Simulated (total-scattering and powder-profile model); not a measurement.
# Thermal motion in the pair distribution function of Na₂S

Na₂S, cubic, space group Fm3̄m (No. 225), with a = 6.547 Å. G(r) was computed for X-rays from the same positions with three strengths of thermal motion, and cut at Q = 25 Å⁻¹.

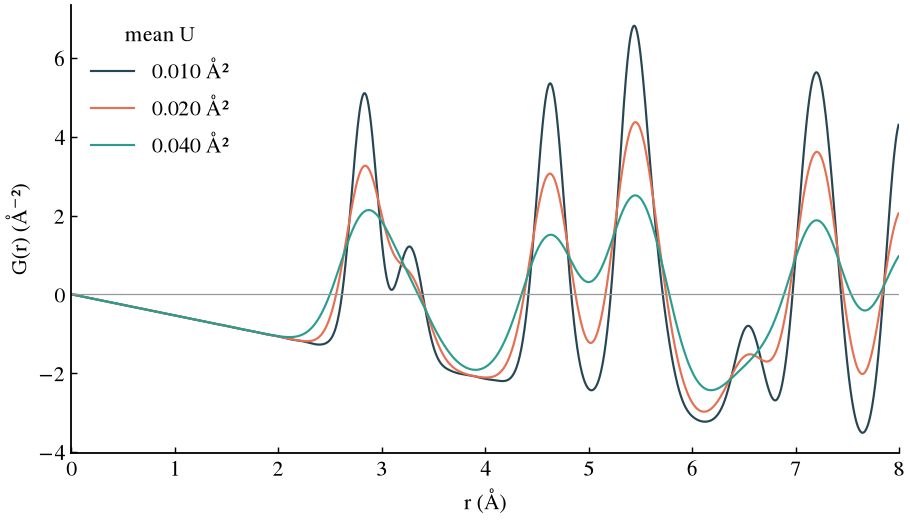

The highest peak shown, at 5.44 Å, sinks from 6.8 to 2.5 Å⁻² as the mean square displacement of the atoms (along one direction) goes from 0.010 to 0.040 Å². A pair's distance spreads by the displacements of both atoms, so its peak has the variance Uᵢ + Uⱼ; the number of pairs, and with it the area, stays. The model lets near neighbours move partly together, which keeps the first peaks sharper than the far ones.
